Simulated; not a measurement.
# CH4ClO2Sb: single points with varied inputs

How do the results and run time of CH4ClO2Sb respond when the settings are drawn wide?

Computed with an electronic-structure code, Gaussian basis. Level: the settings change from run to run.

## 1. The relaxed structure

An earlier PBE0-D4 in a triple-zeta def2 set relaxation fixed the geometry. Sb takes a core potential in def2 sets; no spin-orbit term is included.

SMILES `OC(Cl)[O][SbH2]`, 9 atoms, charge 0, spin multiplicity 1.

Atoms are counted from 1 here; the program's logs count them from 0.

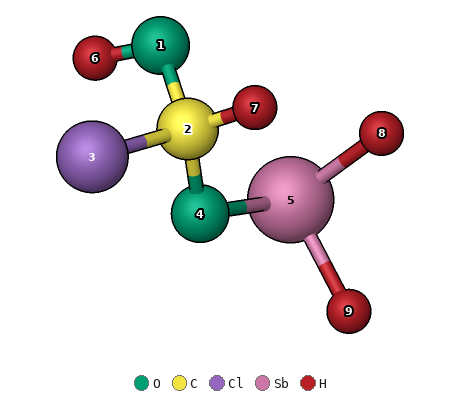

The structure; oxygen teal, carbon yellow, chlorine purple, antimony pink, hydrogen red; atoms are numbered from 1 in the order of the file.

## 2. HSE06/x2c-TZVPPall

Options: multiplicity 3, high accuracy.

Input file in.yaml:

```yaml
crystal:
  periodic: [false, false, false]
  atoms:
    - {symbol: O, position_ang: [-0.656843, 1.445468, 0.310478]}
    - {symbol: C, position_ang: [0.217845, 0.473993, 0.755088]}
    - {symbol: Cl, position_ang: [0.329949, 0.504935, 2.561884]}
    - {symbol: O, position_ang: [-0.139543, -0.787248, 0.401469]}
    - {symbol: Sb, position_ang: [-0.544955, -1.062265, -1.542676]}
    - {symbol: H, position_ang: [-1.506957, 1.302151, 0.745054]}
    - {symbol: H, position_ang: [1.209119, 0.764148, 0.394331]}
    - {symbol: H, position_ang: [0.818050, -0.171100, -2.088146]}
    - {symbol: H, position_ang: [0.361933, -2.516183, -1.554685]}
basis:
  gaussian: {orbitals: x2c-TZVPPall}
magnetization: {spin_polarized: true, initial_magnetization: 2}
hamiltonian: {xc: {name: HSE06}}
accuracy: high
output: {forces: true}
```

Command:

```
$ dft run in.yaml --threads 4 --pin off --events-out ev --progress --plain --max-ram 10444MiB
```

Log:

```text
Functional definition: HSE06
  name "HSE06"
  cite "Heyd, Scuseria & Ernzerhof, J. Chem. Phys. 118, 8207 (2003) doi:10.1063/1.1564060"
  cite "Krukau, Vydrov, Izmaylov & Scuseria, J. Chem. Phys. 125, 224106 (2006) doi:10.1063/1.2404663"
  cite "Heyd & Scuseria, J. Chem. Phys. 120, 7274 (2004) doi:10.1063/1.1668634"
  cite "Ernzerhof & Perdew, J. Chem. Phys. 109, 3313 (1998) doi:10.1063/1.476928"
  cite "Perdew, Burke & Ernzerhof, Phys. Rev. Lett. 77, 3865 (1996) doi:10.1103/PhysRevLett.77.3865"
  parent pbe
  parameter a = 0.25
  parameter omega = 0.11/bohr
  # The whole range is PBE's own exchange, as in plane waves. The composition of these papers is wPBEh.
  exchange = pbe_x - a*pbe_x_sr(omega) + a*exact_x_sr(omega)
  correlation = pbe_c
4440 factors; integrals over basis functions are off by at most 2.3e-8 eV
114 factors; integrals over basis functions are off by at most 1.2e-9 eV
mean field evaluation 1: about -194087.3886 eV, gradient 4.5e1 eV
mean field evaluation 2: about -194028.1771 eV, gradient 1.2e2 eV
mean field evaluation 4: about -194094.3239 eV, gradient 1.2e1 eV
mean field evaluation 8: about -194094.7710 eV, gradient 5.7e-1 eV
mean field evaluation 16: about -194094.8564 eV, gradient 3.2e-3 eV
mean field evaluation 32: about -194094.8564 eV, gradient 8.8e-7 eV
mean field -194094.85639492 eV, -7132.8544102944 hartree, gradient 6.4e-8 eV, S^2 2.004948; 2 other end points of the search recorded, 0 dependent functions left out
the calculation of the forces begins
reference -194094.85639857 eV, -7132.8544104285 hartree; 48, 46 occupied and 203, 205 virtual orbitals, 4440 factors
Total energy: -194094.85639857 eV, -7132.8544104285 hartree
Relativity: scalar
Atom 0 at    -0.656843     1.445468     0.310478 Å, force    -0.080031    -0.021071     0.105545 eV/Å
Atom 1 at     0.217845     0.473993     0.755088 Å, force     0.034771     0.254463     0.365665 eV/Å
Atom 2 at     0.329949     0.504935     2.561884 Å, force     0.112008     0.109459     0.233600 eV/Å
Atom 3 at    -0.139543    -0.787248     0.401469 Å, force     0.646810     0.431643     1.993050 eV/Å
Atom 4 at    -0.544955    -1.062265    -1.542676 Å, force     0.457889    -1.025660    -3.208116 eV/Å
Atom 5 at    -1.506957     1.302151     0.745054 Å, force     0.091922    -0.007706    -0.059153 eV/Å
Atom 6 at     1.209119     0.764148     0.394331 Å, force    -0.072172    -0.053320     0.037757 eV/Å
Atom 7 at     0.818050    -0.171100    -2.088146 Å, force    -0.481389     0.505240     0.231610 eV/Å
Atom 8 at     0.361933    -2.516183    -1.554685 Å, force    -0.709809    -0.193048     0.300041 eV/Å
Dipole moment:    -0.217914    -0.045738    -0.391181 e Å
```

Wall time 44 s (4 threads of Arm Neoverse V1, shared host); peak memory 2.5 GiB.

Largest force 3.399 eV/Å, dipole 2.16 D, ⟨S²⟩ 2.005.

## 3. wB97X/def2-TZVPP

Options: charge +1, multiplicity 2, a grid of angular degree 11.

Changes to in.yaml since step 2:

```diff
@@ -13,6 +13,6 @@
 basis:
-  gaussian: {orbitals: x2c-TZVPPall}
-magnetization: {spin_polarized: true, initial_magnetization: 2}
-hamiltonian: {xc: {name: HSE06}}
-accuracy: high
+  gaussian: {orbitals: def2-TZVPP, final_grid: {core_spheres: 5, valence_spheres: 4, degree: 11}}
+total_charge: 1
+magnetization: {spin_polarized: true, initial_magnetization: 1}
+hamiltonian: {xc: {name: wB97X}}
 output: {forces: true}
```

Same command.

Log:

```text
Functional definition: wB97X
  name "wB97X"
  cite "Chai & Head-Gordon, J. Chem. Phys. 128, 084106 (2008) doi:10.1063/1.2834918"
  cite "Becke, J. Chem. Phys. 107, 8554 (1997) doi:10.1063/1.475007"
  parameter omega = 0.3/bohr
  parameter cx = 0.157706
  parameter cx1 = 0.726479
  parameter cx2 = 1.04760
  parameter cx3 = -5.70635
  parameter cx4 = 13.2794
  parameter css1 = -4.33879
  parameter css2 = 18.2308
  parameter css3 = -31.7430
  parameter css4 = 17.2901
  parameter cos1 = 2.37031
  parameter cos2 = -11.3995
  parameter cos3 = 6.58405
  parameter cos4 = -3.78132
  # The coefficients of nought are those of the uniform gas.
  exchange = spin_sum(e_x_unif_sr(omega)*poly(b97_u_x, 1 - cx, cx1, cx2, cx3, cx4)) + cx*exact_x_sr(omega)
      + exact_x_lr(omega)
  correlation = spin_sum(e_c_pw_same_spin*poly(b97_u_same, 1, css1, css2, css3, css4))
      + integral(e_c_pw_opposite_spin*poly(b97_u_opposite, 1, cos1, cos2, cos3, cos4))
1464 factors; their error is unknown
298 factors; integrals over basis functions are off by at most 1.8e-5 eV
mean field evaluation 1: about -24235.8795 eV, gradient 6.0e1 eV
mean field evaluation 2: about -24212.3702 eV, gradient 9.6e1 eV
mean field evaluation 4: about -24248.6222 eV, gradient 7.4e0 eV
mean field evaluation 8: about -24248.8505 eV, gradient 4.1e-1 eV
mean field evaluation 16: about -24248.7090 eV, gradient 1.8e-2 eV
mean field evaluation 32: about -24248.7090 eV, gradient 6.0e-5 eV
mean field -24248.70897774 eV, -891.1236185667 hartree, gradient 7.9e-6 eV, S^2 0.761495; 6 other end points of the search recorded, 0 dependent functions left out
the calculation of the forces begins
reference -24248.70894332 eV, -891.1236173018 hartree; 33, 32 occupied and 208, 209 virtual orbitals, 1464 factors
Total energy: -24248.70894332 eV, -891.1236173018 hartree
Atom 0 at    -0.656843     1.445468     0.310478 Å, force    -0.155277    -0.844118    -0.408629 eV/Å
Atom 1 at     0.217845     0.473993     0.755088 Å, force     0.748509     2.435816     2.113629 eV/Å
Atom 2 at     0.329949     0.504935     2.561884 Å, force    -0.058151    -0.162365    -0.880986 eV/Å
Atom 3 at    -0.139543    -0.787248     0.401469 Å, force    -0.844233    -1.529449    -1.887959 eV/Å
Atom 4 at    -0.544955    -1.062265    -1.542676 Å, force     1.656575    -0.052047     1.059698 eV/Å
Atom 5 at    -1.506957     1.302151     0.745054 Å, force    -0.018441     0.294782     0.170445 eV/Å
Atom 6 at     1.209119     0.764148     0.394331 Å, force    -0.065196    -0.204880    -0.035096 eV/Å
Atom 7 at     0.818050    -0.171100    -2.088146 Å, force    -0.585282     0.297165    -0.145394 eV/Å
Atom 8 at     0.361933    -2.516183    -1.554685 Å, force    -0.678504    -0.234904     0.014293 eV/Å
Dipole moment:    -0.242405    -0.427280    -1.099077 e Å
```

Wall time 29 s (4 threads of Arm Neoverse V1, shared host); peak memory 1.4 GiB.

Largest force 3.311 eV/Å, ⟨S²⟩ 0.761.

## 4. wB97X-V/def2-TZVPD

This run has atoms shaken by 0.03 Å, finite nuclei.

Input file in.yaml:

```yaml
crystal:
  periodic: [false, false, false]
  atoms:
    - {symbol: O, position_ang: [-0.592080, 1.452264, 0.324302]}
    - {symbol: C, position_ang: [0.252176, 0.507309, 0.702866]}
    - {symbol: Cl, position_ang: [0.347120, 0.516496, 2.598772]}
    - {symbol: O, position_ang: [-0.095036, -0.748042, 0.398068]}
    - {symbol: Sb, position_ang: [-0.552953, -1.077946, -1.489944]}
    - {symbol: H, position_ang: [-1.523405, 1.278615, 0.738831]}
    - {symbol: H, position_ang: [1.204215, 0.763598, 0.426948]}
    - {symbol: H, position_ang: [0.803531, -0.176850, -2.067120]}
    - {symbol: H, position_ang: [0.335692, -2.564139, -1.524481]}
basis:
  gaussian: {orbitals: def2-TZVPD, nuclear_model: gaussian}
hamiltonian: {xc: {name: wB97X-V}}
```

Launched as before.

Log:

```text
Functional definition: wB97X-V
  name "wB97X-V"
  cite "Mardirossian & Head-Gordon, Phys. Chem. Chem. Phys. 16, 9904 (2014) doi:10.1039/C3CP54374A"
  cite "Becke, J. Chem. Phys. 107, 8554 (1997) doi:10.1063/1.475007"
  cite "Vydrov & Van Voorhis, J. Chem. Phys. 133, 244103 (2010) doi:10.1063/1.3521275"
  parameter omega = 0.3/bohr
  parameter cx = 0.167
  parameter cx1 = 0.603
  parameter cx2 = 1.194
  parameter css0 = 0.556
  parameter css1 = -0.257
  parameter cos0 = 1.219
  parameter cos1 = -1.850
  parameter b = 6.0
  parameter c = 0.01
  exchange = spin_sum(e_x_unif_sr(omega)*poly(b97_u_x, 1 - cx, cx1, cx2)) + cx*exact_x_sr(omega) + exact_x_lr(omega)
  correlation = spin_sum(e_c_pw_same_spin*poly(b97_u_same, css0, css1))
      + integral(e_c_pw_opposite_spin*poly(b97_u_opposite, cos0, cos1)) + vv10(b, c)
1505 factors; their error is unknown
454 factors; integrals over basis functions are off by at most 3.9e-5 eV
mean field evaluation 1: about -24249.7922 eV, gradient 5.3e1 eV
mean field evaluation 2: about -24249.2012 eV, gradient 5.9e1 eV
mean field evaluation 4: about -24254.5135 eV, gradient 3.1e0 eV
mean field evaluation 8: about -24254.5353 eV, gradient 6.5e-2 eV
mean field evaluation 16: about -24254.6511 eV, gradient 3.0e-4 eV
mean field -24254.65112569 eV, -891.3419884759 hartree, gradient 4.8e-5 eV, S^2 0.000000; 0 other end points of the search recorded, 0 dependent functions left out
reference -24254.65112254 eV, -891.3419883603 hartree; 33, 33 occupied and 222, 222 virtual orbitals, 1505 factors
Total energy: -24254.65112254 eV, -891.3419883603 hartree
```

Run time: 10 s. Hardware: 4 threads of Arm Neoverse V1, shared host; peak memory 0.81 GiB.

## 5. B2GP-PLYP/def2-mTZVPP

Options: atoms shaken by 0.08 Å.

Input file in.yaml:

```yaml
crystal:
  periodic: [false, false, false]
  atoms:
    - {symbol: O, position_ang: [-0.578269, 1.428165, 0.387334]}
    - {symbol: C, position_ang: [0.153886, 0.545248, 0.765280]}
    - {symbol: Cl, position_ang: [0.234450, 0.451744, 2.609016]}
    - {symbol: O, position_ang: [-0.163006, -0.829139, 0.277644]}
    - {symbol: Sb, position_ang: [-0.468264, -0.996288, -1.574654]}
    - {symbol: H, position_ang: [-1.462173, 1.312926, 0.610235]}
    - {symbol: H, position_ang: [1.187158, 0.802599, 0.459489]}
    - {symbol: H, position_ang: [0.734899, -0.140529, -2.070293]}
    - {symbol: H, position_ang: [0.369525, -2.496862, -1.689706]}
basis:
  gaussian: {orbitals: def2-mTZVPP}
hamiltonian: {xc: {name: B2GP-PLYP}}
```

Same command.

Log:

```text
Functional definition: B2GP-PLYP
  name "B2GP-PLYP"
  cite "Karton, Tarnopolsky, Lamère, Schatz & Martin, J. Phys. Chem. A 112, 12868 (2008) doi:10.1021/jp801805p"
  cite "Becke, Phys. Rev. A 38, 3098 (1988) doi:10.1103/PhysRevA.38.3098"
  cite "Lee, Yang & Parr, Phys. Rev. B 37, 785 (1988) doi:10.1103/PhysRevB.37.785"
  parameter a = 0.65
  parameter c = 0.36
  exchange = (1 - a)*b88_x + a*exact_x
  correlation = (1 - c)*lyp_c + c*(mp2_os + mp2_ss)
1448 factors; integrals over basis functions are off by at most 1.1e-3 eV
mean field evaluation 1: about -24223.1805 eV, gradient 4.9e1 eV
mean field evaluation 2: about -24223.2175 eV, gradient 4.9e1 eV
mean field evaluation 4: about -24227.1780 eV, gradient 6.7e0 eV
mean field evaluation 8: about -24227.2617 eV, gradient 3.9e-1 eV
mean field evaluation 16: about -24227.2622 eV, gradient 2.4e-4 eV
mean field -24227.26216695 eV, -890.3354628074 hartree, gradient 2.7e-6 eV, S^2 0.000000; 0 other end points of the search recorded, 0 dependent functions left out
12 core orbitals not correlated: weight in the atoms' cores, before any rotation towards them, 1.000 or more for the frozen orbitals, at most 0.000 for the correlated occupied ones
reference -24227.26229967 eV, -890.3354676845 hartree; 21, 21 occupied and 117, 117 virtual orbitals, 1448 factors
second order -27.71077802 eV of doubles, -0.00000000 eV of singles
Total energy: -24237.23817975 eV, -890.7020745158 hartree
```

Run time: 3.2 s. Hardware: 4 threads of Arm Neoverse V1, shared host; peak memory 0.4 GiB.

## 6. r2SCAN50/def2-SVP

This run has high accuracy.

Input file in.yaml:

```yaml
crystal:
  periodic: [false, false, false]
  atoms:
    - {symbol: O, position_ang: [-0.656843, 1.445468, 0.310478]}
    - {symbol: C, position_ang: [0.217845, 0.473993, 0.755088]}
    - {symbol: Cl, position_ang: [0.329949, 0.504935, 2.561884]}
    - {symbol: O, position_ang: [-0.139543, -0.787248, 0.401469]}
    - {symbol: Sb, position_ang: [-0.544955, -1.062265, -1.542676]}
    - {symbol: H, position_ang: [-1.506957, 1.302151, 0.745054]}
    - {symbol: H, position_ang: [1.209119, 0.764148, 0.394331]}
    - {symbol: H, position_ang: [0.818050, -0.171100, -2.088146]}
    - {symbol: H, position_ang: [0.361933, -2.516183, -1.554685]}
basis:
  gaussian: {orbitals: def2-SVP}
hamiltonian: {xc: {name: r2SCAN50}}
accuracy: high
```

Launched as before.

Log:

```text
Functional definition: r2SCAN50
  name "r2SCAN50"
  cite "Bursch, Neugebauer, Ehlert & Grimme, J. Chem. Phys. 156, 134105 (2022) doi:10.1063/5.0086040"
  cite "Furness, Kaplan, Ning, Perdew & Sun, J. Phys. Chem. Lett. 11, 8208 (2020) doi:10.1021/acs.jpclett.0c02405"
  cite "Furness, Kaplan, Ning, Perdew & Sun, J. Phys. Chem. Lett. 11, 9248 (2020) doi:10.1021/acs.jpclett.0c03077"
  parent r2scan
  parameter a = 0.5
  parameter k0 = 0.174
  parameter k1 = 0.065
  parameter a1 = 4.9479
  exchange = (1 - a)*r2scan_x(k0 = k0, k1 = k1, a1 = a1) + a*exact_x
  correlation = r2scan_c
2528 factors; integrals over basis functions are off by at most 3.8e-9 eV
mean field evaluation 1: about -24239.9886 eV, gradient 4.3e1 eV
mean field evaluation 2: about -24239.4771 eV, gradient 4.7e1 eV
mean field evaluation 4: about -24243.3185 eV, gradient 2.3e0 eV
mean field evaluation 8: about -24243.8048 eV, gradient 2.7e-1 eV
mean field evaluation 16: about -24243.8050 eV, gradient 9.6e-5 eV
mean field -24243.80504391 eV, -890.9434023226 hartree, gradient 6.9e-8 eV, S^2 0.000000; 0 other end points of the search recorded, 0 dependent functions left out
reference -24243.80504433 eV, -890.9434023378 hartree; 33, 33 occupied and 73, 73 virtual orbitals, 2528 factors
Total energy: -24243.80504433 eV, -890.9434023378 hartree
```

Wall time 8 s (4 threads of Arm Neoverse V1, shared host); peak memory 0.57 GiB.

(Part 1 of 2 ends here.)
